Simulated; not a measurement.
## Run report: Ga$_{2}$SeS, single-point calculation

Ga$_{2}$SeS (8 atoms in the cell), computed with DFT PBE, scalar-relativistic, plane waves, PAW, no spin polarisation.

The structure derives from a Materials Project entry. Figures and captions count atoms from 1; the log counts them from 0 in places.

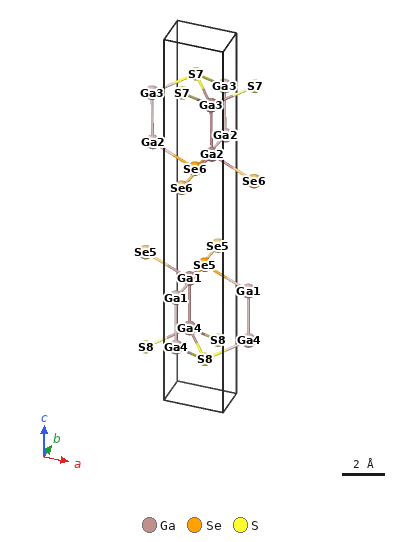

**Figure 1.** The structure as given in the input (ball-and-stick view of the cell of the calculation, seen slightly off an axis; neighbours outside the cell are drawn fainter; atoms are numbered from 1 in the order of the input).

### Input
```yaml
crystal:
  lattice:
    - [3.7237426633, 0.0, 0.0]
    - [-1.8618713316, 3.2248557436, 0.0]
    - [0.0, 0.0, 17.987261406]
  atoms:
    - { symbol: Ga, position: [0.2796218821, 0.6666625727, 0.3118543768] }
    - { symbol: Ga, position: [0.7292601892, 0.35110157, 0.6881456232] }
    - { symbol: Ga, position: [0.7197920491, 0.3324926629, 0.8254511676] }
    - { symbol: Ga, position: [0.2797874132, 0.6666662617, 0.1745488324] }
    - { symbol: Se, position: [0.6129655732, 0.3333388265, 0.3792287343] }
    - { symbol: Se, position: [0.3792302293, 0.6510527784, 0.6207712657] }
    - { symbol: S, position: [0.3876781186, 0.6683117856, 0.8832403709] }
    - { symbol: S, position: [0.6131435213, 0.3333314941, 0.1167596291] }
basis:
  ecutwfc: 420
kpoints:
  mp_grid: { grid: [9, 9, 2] }
hamiltonian:
  xc: pbe
  pseudopotentials: { kind: paw }
scf:
  occupations: { method: gaussian, width: 0.05 }
output:
  forces: true
  stress: true
  eigenvalues: true
  write_density: true
  write_potential: true
  elf: true
  volumetric_format: npy
```

Run on 2 threads of Arm Neoverse N1, 98 GiB of memory available, shared host.

Command:
```bash
dft run input.yaml --threads 2 --pin off --max-ram 4096MiB --backend cpu --events-out ev --progress --plain --runs-dir out
```

### Output
```
Engine: dft, aarch64-unknown-linux-gnu
Pseudopotentials: kind: paw
Pseudopotential: Ga, paw, valence charge 13, recommended cutoff 420 eV (normal), Ga.paw
Pseudopotential: Se, paw, valence charge 16, recommended cutoff 420 eV (normal), Se.paw
Pseudopotential: S, paw, valence charge 6, recommended cutoff 420 eV (normal), S.paw
Functional definition: PBE
  parameter kappa = 0.804
  parameter beta = 0.06672455060314922
  exchange = pbe_x(kappa = kappa, mu = beta*pi^2/3)
  correlation = pbe_c(beta = beta)
Crystal: 8 atoms, lattice volume = 216.001 Å³
Basis set: ecut = 420 eV, 4237 PW (Γ), exchange–correlation on 50×50×250 points (8 copies of the dense FFT grid, shifted against one another)
Bands: 58, of which v1, the nominal top of the filled ones, is band 48 counted from 1 (47 counted from 0)
Symmetry: 1 space group operations
Space group: P1 (ITA 1), of the structure as read, at distance tolerance 6.0e-5 Å
k-points: 82 of 162 (time reversal used)
Non-local potential: Ga, projectors of the file, l = 0: 2, l = 1: 2, l = 2: 3, l = 3: 1
Non-local potential: Se, projectors of the file, l = 0: 2, l = 1: 2, l = 2: 3, l = 3: 1
Non-local potential: S, projectors of the file, l = 0: 2, l = 1: 2, l = 2: 2
PAW form: soft (Blöchl's): semilocal exchange-correlation on the pseudo side does not see the compensation charge
PAW one-centre angular grid: Ga, 590 points (default); XC on 64 Gauss nodes
PAW one-centre angular grid: Se, 590 points (default); XC on 64 Gauss nodes
PAW one-centre angular grid: S, 110 points (default); XC on 64 Gauss nodes
Initial density: superposition of atomic densities (neutral atoms: chi_scale 0, normalization atom), corrected by the library's trained network
Initial wavefunctions: pseudopotential atomic-orbital guess
Functional: x = pbe(κ = 0.804, μ = 0.2195149727645171), c = pbe(β = 0.06672455060314922)
SCF iter   1: F=—  HF=-27879.269165 eV  |F-HF|=—  |Δ(HF+E_count)|=         —  Δρ=1.78e-3  dr2=3.91e-2  ethr=1.77e-3  ⟨swp⟩=6.1  Hψ=17528  notcnv=0  defer=12
preconditioner: auto → Resta (q_TF=auto, 2.383 Å⁻¹)  ε∞=3.4  [insulator: Δε(μ)=1.600 eV  Ē_g=14.174 eV  σ=0.050 eV  W_gap=1.00  n_scr=54 (ndim 8)  ℏωp=22.0 eV  f_vac=0.191  D(μ)=0.00/eV (n_scr^D=0)  ε∞_Penn≈3.4]
SCF iter   2: F=—  HF=-27879.260645 eV  |F-HF|=—  |Δ(HF+E_count)|=   8.52e-3  Δρ=1.22e-3  dr2=7.64e-3  ethr=4.07e-5  ⟨swp⟩=2.1  Hψ=7974  notcnv=0  defer=280
SCF iter   3: F=—  HF=-27879.259680 eV  |F-HF|=—  |Δ(HF+E_count)|=   9.65e-4  Δρ=5.91e-4  dr2=1.04e-3  ethr=7.96e-6  ⟨swp⟩=2.9  Hψ=7356  notcnv=0  defer=280
SCF iter   4: F=—  HF=-27879.259798 eV  |F-HF|=—  |Δ(HF+E_count)|=   1.18e-4  Δρ=1.58e-4  dr2=6.18e-5  ethr=1.08e-6  ⟨swp⟩=2.0  Hψ=5585  notcnv=0  defer=280
SCF iter   5: F=—  HF=-27879.259741 eV  |F-HF|=—  |Δ(HF+E_count)|=   5.75e-5  Δρ=5.82e-5  dr2=1.20e-5  ethr=6.44e-8  ⟨swp⟩=2.0  Hψ=8224  notcnv=0  defer=280
SCF iter   6: F=—  HF=-27879.259742 eV  |F-HF|=—  |Δ(HF+E_count)|=   1.08e-6  Δρ=3.35e-5  dr2=3.01e-6  ethr=1.25e-8  ⟨swp⟩=2.0  Hψ=7896  notcnv=0  defer=280
SCF iter   7: F=—  HF=-27879.259744 eV  |F-HF|=—  |Δ(HF+E_count)|=   2.51e-6  Δρ=1.11e-5  dr2=4.36e-7  ethr=3.13e-9  ⟨swp⟩=2.0  Hψ=7404  notcnv=0  defer=280
SCF iter   8: F=-27879.259744 eV  HF=-27879.259744 eV  |F-HF|=5.90e-8  |Δ(HF+E_count)|=   9.94e-8  Δρ=3.77e-6  dr2=4.04e-8  ethr=1.04e-10  ⟨swp⟩=14.2  Hψ=38881  notcnv=0
SCF 1 converged in 8 iterations: F = -27879.259744 eV  dr2 = 4.04e-8
  greatest PAW one-centre occupation: 1.000 electrons in one spin orbital (limit 2), on the Se atom at site 5 (counted from 0), in its partial waves of l = 2
```

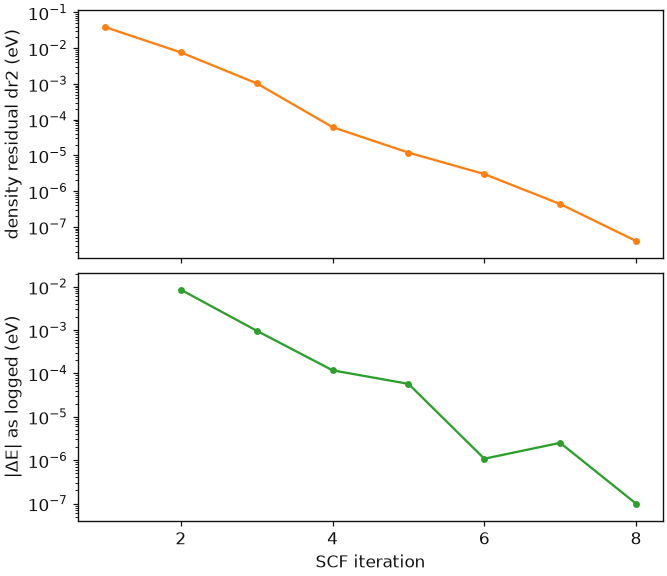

**Figure 2.** Convergence of the self-consistent field: density residual dr2 and size of the energy change against the SCF iteration. The residual falls at every step.

```
SCF converged after 8 iterations
Free energy (F): -27879.259744 eV
Harris-Foulkes:  -27879.259744 eV  (|F-HF|=5.90e-8)
Internal energy: -27879.259744 eV  (E = F + TS)
E sigma→0 (E₀):  -27879.259744 eV
Fermi energy:    5.402917 eV
--- Per-component energies (eV) ---
  E_band       = -1259.713637
  E_kinetic    = 908.778272
  E_local      = -19228.413112  (includes V_loc(G=0)·N_el)
  E_nonlocal   = 565.281676
  E_hartree    = 9156.379342
  E_xc         = -676.409105
  E_vxc        = -599.524868  (∫ρ·V_xc dr)
  E_paw        = -12979.473277  (= ΣΔE_a)
  E_vpaw       = -1218.592221  (= ΣTr[D̂ρ^β])
  E_aug_tail   = -0.001576  (compensation charges beyond the density's cutoff)
  E_ewald      = -5625.401963
  E_smearing   = -0.000000  (= −TS)
  E_closure    = 0.000000  (closes the sum)
  Σ components = -27879.259744   (vs F -27879.259744, Δ=0.00e0)
--- Forces (eV/Å), atoms counted from 1 ---
  atom   1  Ga     0.00070864     0.00009810     0.00024020
  atom   2  Ga    -0.00067932    -0.53698010     0.08341448
  atom   3  Ga    -0.00075594     0.03080336    -0.00459197
  atom   4  Ga     0.00075529     0.00011429     0.00013014
  atom   5  Se     0.00092756    -0.00044356    -0.00061309
  atom   6  Se    -0.00095605     0.53287027    -0.07901141
  atom   7  S     -0.00025150    -0.02596648     0.00017351
  atom   8  S      0.00025112    -0.00049268     0.00025313
  max |Σ_I F_I| component: 5.01e-6 eV/Å
--- Stress (GPa, compression-positive) ---
        0.343908      -0.004326       0.004829
       -0.004326      -0.219416      -0.491236
        0.004829      -0.491236       0.072558
  P = ⅓ Tr σ = 0.0657 GPa (0.657 kbar)
--- Band table (eV; the first three rows and the last of 82) ---
  k-point 0: bands = ["-42.4127", "-42.4127", "-42.4105", "-42.4101", "-42.3846", "-42.3807", "-42.3807", "-42.3691", "-42.3688", "-42.3632", "-9.9727", "-9.9692", "-9.8905", "-9.8889", "-9.8872", "-9.8872", "-9.8146", "-9.8131", "-9.8098", "-9.8097", "-9.7240", "-9.7091", "-9.6959", "-9.6958", "-9.6115", "-9.6032", "-9.5916", "-9.5869", "-9.5786", "-9.5785", "-8.8593", "-8.8372", "-8.6013", "-8.5777", "-1.6158", "-1.5352", "0.9552", "1.2413", "3.1874", "3.2048", "3.2066", "3.2199", "3.9389", "3.9891", "4.1346", "4.1349", "4.3248", "4.5604", "6.2125", "6.5881", "7.5618", "7.6032", "9.2191", "9.3088", "9.3096", "9.3873", "10.5278", "10.6519"]
  k-point 1: bands = ["-42.4127", "-42.4127", "-42.4105", "-42.4101", "-42.3846", "-42.3807", "-42.3807", "-42.3691", "-42.3688", "-42.3632", "-9.9727", "-9.9692", "-9.8906", "-9.8889", "-9.8872", "-9.8872", "-9.8146", "-9.8131", "-9.8098", "-9.8097", "-9.7240", "-9.7091", "-9.6959", "-9.6958", "-9.6114", "-9.6032", "-9.5916", "-9.5869", "-9.5786", "-9.5785", "-8.8542", "-8.8431", "-8.5943", "-8.5840", "-1.5804", "-1.5729", "1.0905", "1.0952", "3.1874", "3.2048", "3.2066", "3.2199", "3.9389", "4.1346", "4.1349", "4.2328", "4.2620", "4.3508", "6.3725", "6.4746", "7.5490", "7.6123", "9.2195", "9.3089", "9.3094", "9.3870", "10.5286", "10.6523"]
  k-point 2: bands = ["-42.4127", "-42.4126", "-42.4105", "-42.4100", "-42.3846", "-42.3807", "-42.3807", "-42.3692", "-42.3687", "-42.3631", "-9.9833", "-9.9798", "-9.9056", "-9.9024", "-9.8842", "-9.8824", "-9.8202", "-9.8169", "-9.8139", "-9.8091", "-9.7583", "-9.7350", "-9.7040", "-9.6904", "-9.6159", "-9.6075", "-9.5923", "-9.5793", "-9.5648", "-9.5556", "-8.7151", "-8.6948", "-8.4764", "-8.4533", "-1.5456", "-1.4741", "0.9549", "1.1700", "2.4637", "2.5492", "3.0428", "3.0575", "3.2195", "3.4076", "3.7614", "3.9369", "4.1704", "4.5899", "6.8957", "7.1690", "8.1190", "8.1599", "8.8288", "8.9634", "9.5272", "9.5970", "10.0795", "10.2875"]
  k-point 81: bands = ["-42.4126", "-42.4120", "-42.4100", "-42.4096", "-42.3848", "-42.3809", "-42.3807", "-42.3692", "-42.3684", "-42.3628", "-10.0858", "-10.0835", "-9.9269", "-9.9154", "-9.9114", "-9.9018", "-9.8640", "-9.8624", "-9.8144", "-9.8133", "-9.7991", "-9.7966", "-9.6675", "-9.6573", "-9.6347", "-9.6196", "-9.5969", "-9.5857", "-9.4974", "-9.4894", "-7.5625", "-7.5494", "-7.4350", "-7.4247", "-2.0315", "-1.9857", "-1.0344", "-0.9558", "1.2105", "1.2243", "1.7887", "1.8121", "2.3163", "2.4031", "2.6495", "2.6859", "3.5668", "3.5891", "7.1641", "7.1915", "7.4452", "7.5220", "9.1425", "9.2957", "9.3661", "9.5671", "9.6819", "9.7994"]
```

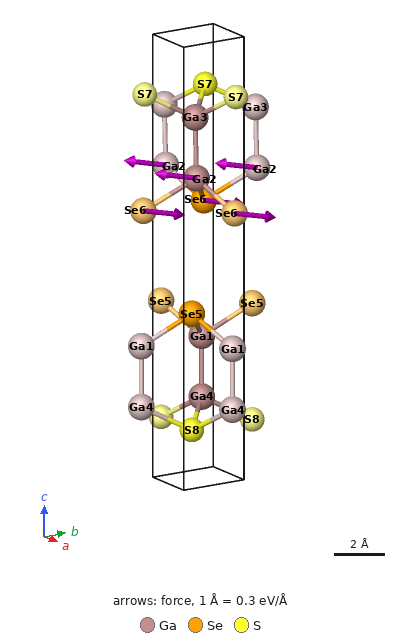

**Figure 3.** Forces on the atoms as pink arrows (ball-and-stick view of the cell of the calculation, seen slightly off an axis; neighbours outside the cell are drawn fainter; atoms are numbered from 1 in the order of the input); the smallest are left out. The largest act on Ga2 (0.54 eV/Å); Se6 (0.54 eV/Å). The geometry is not a stationary point of this energy.

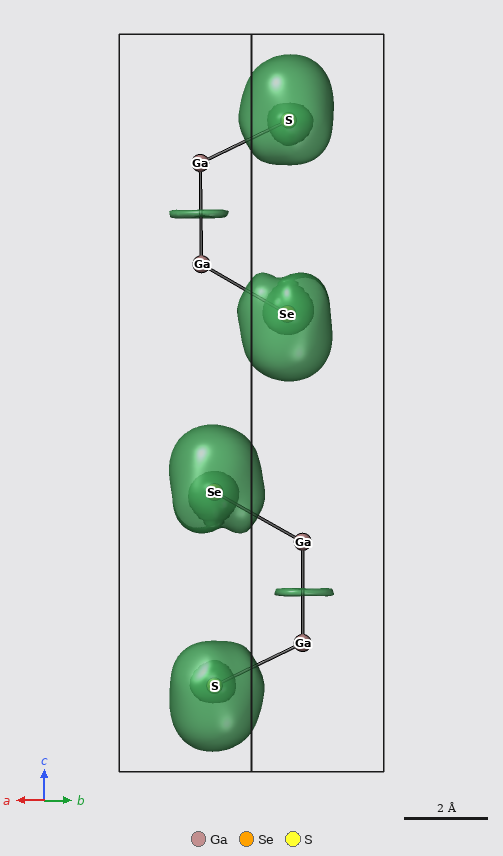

**Figure 4.** Isosurface of the ELF at 0.7 (green), seen along [110]. Core shells and regions of very low density are left out. Sticks mark near contacts. The outline is the cell set on symmetry axes. Along the contacts the grid gives the following. Ga–S (2.38 Å): the ELF is about 0.65 at the midpoint. Ga–Se (2.42 Å): the ELF is about 0.70 at the midpoint. In a PAW calculation such maps are meaningful between the atoms, not at the nuclei.

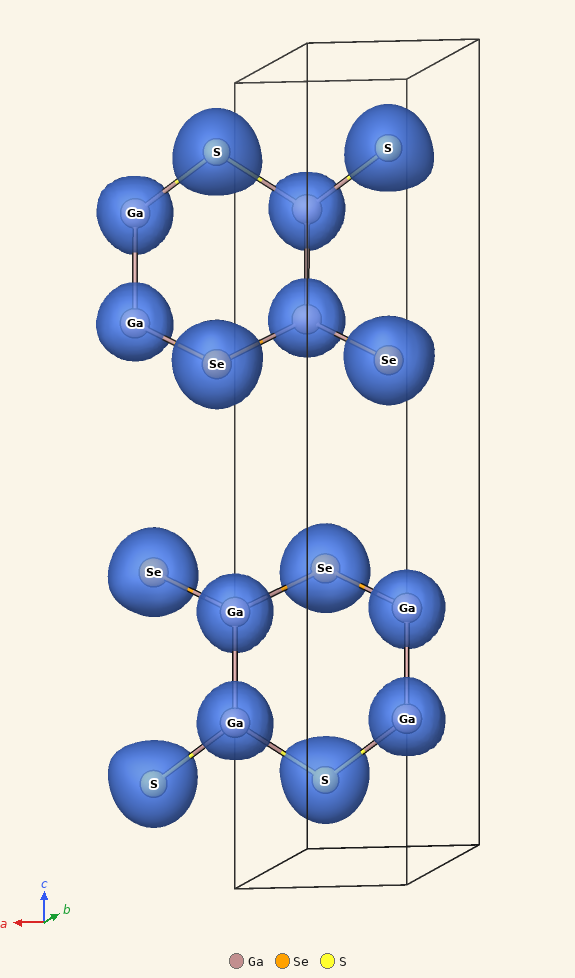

**Figure 5.** Isosurface of the valence electron density at 0.6 e/Å³ (blue), seen at an oblique angle. Sticks mark near contacts. The outline is the cell set on symmetry axes. At this value the density breaks into separate islands; it holds about 75 % of the electrons treated as valence (semicore included). It is pinched off along the Ga–S (2.38 Å), Ga–Se (2.42 Å), Ga–Ga (2.47 Å) and Ga–Se (2.47 Å) contacts. On the grid the lowest density along these lines, outside the cores, is 0.48 e/Å³ (Ga–S, 2.38 Å), 0.49 e/Å³ (Ga–Se, 2.42 Å), 0.44 e/Å³ (Ga–Ga, 2.47 Å) and 0.46 e/Å³ (Ga–Se, 2.47 Å).

### Summary

```json
{"quantity": "outcome", "value": "converged"}
{"quantity": "space group (tolerance 0.01 Å)", "value": "P1 (1)"}
{"quantity": "electrons treated", "value": "96"}
{"quantity": "free energy", "value": "−27879.2597 eV"}
{"quantity": "Fermi energy", "value": "5.403 eV"}
{"quantity": "gap on the k-point mesh", "value": "1.62 eV"}
{"quantity": "pressure", "value": "0.07 GPa"}
{"quantity": "largest force (length of the vector)", "value": "0.543 eV/Å"}
{"quantity": "wall time", "value": "1.9 min (CPU time 3.8 min)"}
{"quantity": "peak memory", "value": "0.93 GiB"}
```
